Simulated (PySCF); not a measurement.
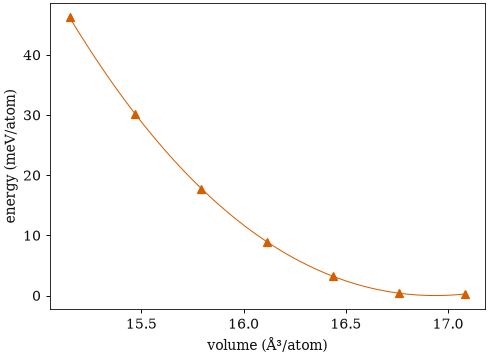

The figure shows the energy against volume.

Calculation (PySCF 2.14.0): periodic DFT in Gaussian orbitals, no spin polarisation; energies at scaled volumes of the given cell, shape and fractions fixed, counted from the fit's minimum, third-order Birch-Murnaghan fit. Level: PBEsol.

Question: For which of these solids was it computed?
A. Ag, Fm-3m (No. 225)
B. Al, Im-3m (No. 229)
C. Ir, Fm-3m (No. 225)

Answer: B, Al: energy from 0.26 meV/atom to 46.23 meV/atom, V0 16.94 Å³/atom, B0 66.5 GPa. The others give: Ag, energy from 0.00 meV/atom to 26.78 meV/atom, V0 17.07 Å³/atom, B0 115 GPa; Ir, energy from 2 meV/atom to 126 meV/atom, V0 13.65 Å³/atom, B0 417 GPa.

For Ag, limits of the calculation: coarse k mesh.

For Al, limits of the calculation: coarse k mesh.

For Ir, limits of the calculation: coarse k mesh.

Run times: 3 timed runs behind this needed 78 s to 3.6 min of wall time each, on 4 threads of various AMD EPYC, Arm Neoverse and Intel Xeon processors. The hosts were shared with other jobs.
